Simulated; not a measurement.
# AlH5OSi2: a spread of methods and bases

Aim: run AlH5OSi2 under a spread of inputs, and see what each costs and gives.

Method: the settings change from run to run; program: unnamed code, Gaussian basis.

## 1. The geometry

The structure was relaxed beforehand with PBE0-D4 in a triple-zeta def2 set.

SMILES `[O]1[AlH][SiH2][SiH2]1`, 9 atoms, charge 0, spin multiplicity 1.

Atoms are counted from 1 here; the program's logs count them from 0.

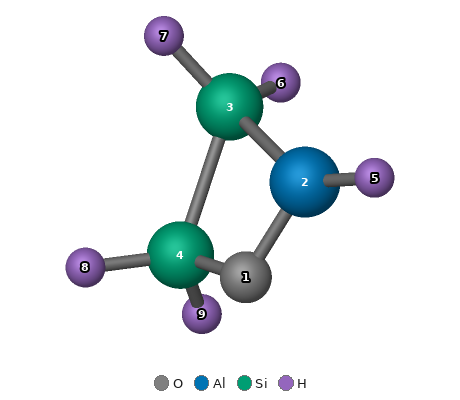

The structure; oxygen grey, aluminium blue, silicon teal, hydrogen purple; atoms are numbered from 1 in the order of the file.

## 2. r2SCAN0/def2-SVPD

This run has atoms shaken by 0.15 Å, a grid of angular degree 47.

Contents of in.yaml:

```yaml
crystal:
  periodic: [false, false, false]
  atoms:
    - {symbol: O, position_ang: [-1.520743, -0.271156, -0.883369]}
    - {symbol: Al, position_ang: [-0.265091, 0.875178, -1.487001]}
    - {symbol: Si, position_ang: [1.267652, 0.397247, 0.658820]}
    - {symbol: Si, position_ang: [-0.742453, -0.802310, 0.476881]}
    - {symbol: H, position_ang: [-0.719754, 1.610345, -2.925224]}
    - {symbol: H, position_ang: [1.240549, 1.784263, 1.162904]}
    - {symbol: H, position_ang: [2.347992, -0.421811, 0.427344]}
    - {symbol: H, position_ang: [-0.502590, -2.267915, 0.717125]}
    - {symbol: H, position_ang: [-1.549174, -0.456543, 1.772520]}
basis:
  gaussian: {orbitals: def2-SVPD, final_grid: {core_spheres: 20, valence_spheres: 16, degree: 47}}
hamiltonian: {xc: {name: r2SCAN0}}
```

The run is started by

```sh
> dft run in.yaml --threads 2 --pin off --events-out ev --progress --plain --max-ram 4352MiB
```

The log of the run:

```text
Functional definition: r2SCAN0
  name "r2SCAN0"
  cite "Bursch, Neugebauer, Ehlert & Grimme, J. Chem. Phys. 156, 134105 (2022) doi:10.1063/5.0086040"
  cite "Furness, Kaplan, Ning, Perdew & Sun, J. Phys. Chem. Lett. 11, 8208 (2020) doi:10.1021/acs.jpclett.0c02405"
  cite "Furness, Kaplan, Ning, Perdew & Sun, J. Phys. Chem. Lett. 11, 9248 (2020) doi:10.1021/acs.jpclett.0c03077"
  parent r2scan
  parameter a = 0.25
  parameter k0 = 0.174
  parameter k1 = 0.065
  parameter a1 = 4.9479
  exchange = (1 - a)*r2scan_x(k0 = k0, k1 = k1, a1 = a1) + a*exact_x
  correlation = r2scan_c
1240 factors; their error is unknown
mean field evaluation 1: about -24463.3498 eV, gradient 5.3e1 eV
mean field evaluation 2: about -24435.9561 eV, gradient 1.2e2 eV
mean field evaluation 4: about -24468.7154 eV, gradient 3.3e0 eV
mean field evaluation 8: about -24468.7613 eV, gradient 3.2e-2 eV
mean field evaluation 16: about -24468.9554 eV, gradient 1.5e-5 eV
mean field -24468.95535726 eV, -899.2175237255 hartree, gradient 1.5e-5 eV, S^2 0.000000; 0 other end points of the search recorded, 0 dependent functions left out
reference -24468.95537138 eV, -899.2175242444 hartree; 27, 27 occupied and 108, 108 virtual orbitals, 1240 factors
Total energy: -24468.95537138 eV, -899.2175242444 hartree
```

It took 6.5 s on 2 threads of Arm Neoverse V1, shared host; peak memory 0.29 GiB.

## 3. wB97M-V/def2-mTZVPP

Set apart from the defaults: multiplicity 3.

Contents of in.yaml:

```yaml
crystal:
  periodic: [false, false, false]
  atoms:
    - {symbol: O, position_ang: [-1.392668, -0.304854, -0.776287]}
    - {symbol: Al, position_ang: [-0.239713, 0.753776, -1.507708]}
    - {symbol: Si, position_ang: [1.239888, 0.414624, 0.408898]}
    - {symbol: Si, position_ang: [-0.755439, -0.819540, 0.675307]}
    - {symbol: H, position_ang: [-0.498058, 1.445286, -2.905071]}
    - {symbol: H, position_ang: [1.476806, 1.537437, 1.356745]}
    - {symbol: H, position_ang: [2.497867, -0.360315, 0.229178]}
    - {symbol: H, position_ang: [-0.611147, -2.300757, 0.692842]}
    - {symbol: H, position_ang: [-1.629234, -0.411859, 1.809094]}
basis:
  gaussian: {orbitals: def2-mTZVPP}
magnetization: {spin_polarized: true, initial_magnetization: 2}
hamiltonian: {xc: {name: wB97M-V}}
output: {forces: true}
```

Launched as before.

The log of the run:

```text
Functional definition: wB97M-V
  name "wB97M-V"
  cite "Mardirossian & Head-Gordon, J. Chem. Phys. 144, 214110 (2016) doi:10.1063/1.4952647"
  cite "Becke, J. Chem. Phys. 107, 8554 (1997) doi:10.1063/1.475007"
  cite "Vydrov & Van Voorhis, J. Chem. Phys. 133, 244103 (2010) doi:10.1063/1.3521275"
  # Of w^i u^j: cxij and so on, Table III.
  parameter omega = 0.3/bohr
  parameter cx = 0.15
  parameter cx01 = 1.007
  parameter cx10 = 0.259
  parameter css00 = 0.443
  parameter css04 = -1.437
  parameter css10 = -4.535
  parameter css20 = -3.390
  parameter css43 = 4.278
  parameter cos00 = 1.000
  parameter cos10 = 1.358
  parameter cos20 = 2.924
  parameter cos21 = -8.812
  parameter cos60 = -1.390
  parameter cos61 = 9.142
  parameter b = 6.0
  parameter c = 0.01
  gx(w, u) = 1 - cx + cx01*u + cx10*w
  gss(w, u) = css00 + css04*u^4 + css10*w + css20*w^2 + css43*w^4*u^3
  gos(w, u) = cos00 + cos10*w + (cos20 + cos21*u)*w^2 + (cos60 + cos61*u)*w^6
  exchange = spin_sum(e_x_unif_sr(omega)*gx(b97_w, b97_u_x)) + cx*exact_x_sr(omega) + exact_x_lr(omega)
  correlation = spin_sum(e_c_pw_mod_same_spin*gss(b97_w, b97_u_same))
      + integral(e_c_pw_mod_opposite_spin*gos(b97_w_opposite, b97_u_opposite)) + vv10(b, c)
1153 factors; integrals over basis functions are off by at most 1.6e-3 eV
377 factors; integrals over basis functions are off by at most 4.9e-6 eV
mean field evaluation 1: about -24470.8352 eV, gradient 4.2e1 eV
mean field evaluation 2: about -24452.5175 eV, gradient 7.7e1 eV
mean field evaluation 4: about -24477.2296 eV, gradient 1.3e0 eV
mean field evaluation 8: about -24477.2934 eV, gradient 9.9e-2 eV
mean field evaluation 16: about -24477.2940 eV, gradient 3.5e-3 eV
mean field evaluation 32: about -24477.1789 eV, gradient 1.5e0 eV
mean field -24477.29401027 eV, -899.5239635717 hartree, gradient 6.3e-5 eV, S^2 2.002587; 2 other end points of the search recorded, 0 dependent functions left out
the calculation of the forces begins
reference -24477.29407009 eV, -899.5239657699 hartree; 28, 26 occupied and 97, 99 virtual orbitals, 1153 factors
Total energy: -24477.29407009 eV, -899.5239657699 hartree
Atom 0 at    -1.392668    -0.304854    -0.776287 Å, force    -0.613426    -0.855172     0.883983 eV/Å
Atom 1 at    -0.239713     0.753776    -1.507708 Å, force    -0.644357     0.066613    -0.699853 eV/Å
Atom 2 at     1.239888     0.414624     0.408898 Å, force     0.980011     0.104687     0.711825 eV/Å
Atom 3 at    -0.755439    -0.819540     0.675307 Å, force    -1.342815     0.147105    -1.464556 eV/Å
Atom 4 at    -0.498058     1.445286    -2.905071 Å, force     0.440254     0.075396     0.274965 eV/Å
Atom 5 at     1.476806     1.537437     1.356745 Å, force     0.304450    -0.065403    -0.010328 eV/Å
Atom 6 at     2.497867    -0.360315     0.229178 Å, force     0.151763     0.222629     0.161277 eV/Å
Atom 7 at    -0.611147    -2.300757     0.692842 Å, force     0.315984     0.238298     0.121752 eV/Å
Atom 8 at    -1.629234    -0.411859     1.809094 Å, force     0.408135     0.065847     0.020934 eV/Å
Dipole moment:     0.409228    -0.048245     0.454406 e Å
```

Run time: 30 s. Hardware: 2 threads of Arm Neoverse V1, shared host; peak memory 0.61 GiB.

Largest force 1.992 eV/Å, dipole 2.95 D, ⟨S²⟩ 2.003.

## 4. BLYP/def2-SVPD

This run has D4 dispersion.

in.yaml, as its differences from that of step 3:

```diff
@@ -13,5 +13,4 @@
 basis:
-  gaussian: {orbitals: def2-mTZVPP}
-magnetization: {spin_polarized: true, initial_magnetization: 2}
-hamiltonian: {xc: {name: wB97M-V}}
+  gaussian: {orbitals: def2-SVPD}
+hamiltonian: {xc: {name: BLYP}, dispersion: d4}
 output: {forces: true}
```

The command is unchanged.

The log of the run, shortened:

```text
Functional definition: BLYP
  name "BLYP"
  cite "Becke, Phys. Rev. A 38, 3098 (1988) doi:10.1103/PhysRevA.38.3098"
  cite "Lee, Yang & Parr, Phys. Rev. B 37, 785 (1988) doi:10.1103/PhysRevB.37.785"
[...]
1190 factors; their error is unknown
[...]
mean field -24472.95326603 eV, -899.3644441630 hartree, gradient 2.7e-5 eV, S^2 0.000000; 0 other end points of the search recorded, 0 dependent functions left out
[...]
reference -24472.95366117 eV, -899.3644586844 hartree; 27, 27 occupied and 108, 108 virtual orbitals, 1190 factors
Total energy: -24473.44026817 eV, -899.3823411616 hartree
Atom 0 at    -1.392668    -0.304854    -0.776287 Å, force    -1.122810    -0.124995    -0.815313 eV/Å
Atom 1 at    -0.239713     0.753776    -1.507708 Å, force     0.588030     0.702721    -0.647810 eV/Å
Atom 2 at     1.239888     0.414624     0.408898 Å, force     0.072312     0.057057    -0.029946 eV/Å
Atom 3 at    -0.755439    -0.819540     0.675307 Å, force     0.392830    -0.550140     1.287921 eV/Å
Atom 4 at    -0.498058     1.445286    -2.905071 Å, force    -0.030556     0.032789    -0.083410 eV/Å
Atom 5 at     1.476806     1.537437     1.356745 Å, force     0.040816     0.164126     0.144934 eV/Å
Atom 6 at     2.497867    -0.360315     0.229178 Å, force     0.190656    -0.113823    -0.019744 eV/Å
Atom 7 at    -0.611147    -2.300757     0.692842 Å, force     0.015271    -0.234055    -0.007447 eV/Å
Atom 8 at    -1.629234    -0.411859     1.809094 Å, force    -0.146548     0.066319     0.170815 eV/Å
Dipole moment:     0.203745     0.136056    -0.043172 e Å
```

Run time: 3.4 s. Hardware: 2 threads of Arm Neoverse V1, shared host.

Largest force 1.455 eV/Å, dipole 1.19 D.

## 5. SPW92/def2-mTZVPP

Options: atoms shaken by 0.15 Å.

Contents of in.yaml:

```yaml
crystal:
  periodic: [false, false, false]
  atoms:
    - {symbol: O, position_ang: [-1.119501, -0.508348, -0.824245]}
    - {symbol: Al, position_ang: [0.257149, 0.700027, -1.633785]}
    - {symbol: Si, position_ang: [1.035978, 0.241859, 0.461162]}
    - {symbol: Si, position_ang: [-0.586490, -0.763212, 0.489287]}
    - {symbol: H, position_ang: [-0.401712, 1.600004, -2.587005]}
    - {symbol: H, position_ang: [1.569820, 1.694055, 1.320246]}
    - {symbol: H, position_ang: [2.702850, -0.311317, -0.098814]}
    - {symbol: H, position_ang: [-0.611002, -2.186945, 0.682013]}
    - {symbol: H, position_ang: [-1.905972, -0.334947, 1.781410]}
basis:
  gaussian: {orbitals: def2-mTZVPP}
hamiltonian: {xc: {name: SPW92}}
output: {forces: true}
```

The command is unchanged.

The log of the run, shortened:

```text
Functional definition: SPW92
  name "SPW92"
  cite "Dirac, Proc. Camb. Phil. Soc. 26, 376 (1930) doi:10.1017/S0305004100016108"
  cite "Slater, Phys. Rev. 81, 385 (1951) doi:10.1103/PhysRev.81.385"
  cite "Perdew & Wang, Phys. Rev. B 45, 13244 (1992) doi:10.1103/PhysRevB.45.13244"
[...]
1160 factors; their error is unknown
[...]
mean field -24370.56291331 eV, -895.6016681033 hartree, gradient 2.1e-5 eV, S^2 0.000000; 0 other end points of the search recorded, 0 dependent functions left out
[...]
reference -24370.56296136 eV, -895.6016698691 hartree; 27, 27 occupied and 98, 98 virtual orbitals, 1160 factors
Total energy: -24370.56296136 eV, -895.6016698691 hartree
Atom 0 at    -1.119501    -0.508348    -0.824245 Å, force    -2.635508     3.451389   -11.636792 eV/Å
Atom 1 at     0.257149     0.700027    -1.633785 Å, force    -1.979532    -1.676067     1.591032 eV/Å
Atom 2 at     1.035978     0.241859     0.461162 Å, force    12.396157     6.542769     1.319084 eV/Å
Atom 3 at    -0.586490    -0.763212     0.489287 Å, force    -6.611099    -6.128199    11.495065 eV/Å
Atom 4 at    -0.401712     1.600004    -2.587005 Å, force    -0.550072     1.104309    -1.732285 eV/Å
Atom 5 at     1.569820     1.694055     1.320246 Å, force    -0.871743    -2.058555    -1.096936 eV/Å
Atom 6 at     2.702850    -0.311317    -0.098814 Å, force    -2.294271     0.350191     1.039597 eV/Å
Atom 7 at    -0.611002    -2.186945     0.682013 Å, force     0.451993    -1.317466     0.552330 eV/Å
Atom 8 at    -1.905972    -0.334947     1.781410 Å, force     2.094073    -0.268371    -1.531094 eV/Å
Dipole moment:     0.513797     0.265973    -0.489852 e Å
```

It took 1.4 s on 2 threads of Arm Neoverse V1, shared host.

Largest force 14.608 eV/Å, dipole 3.64 D.

[end of part 1 of 2]
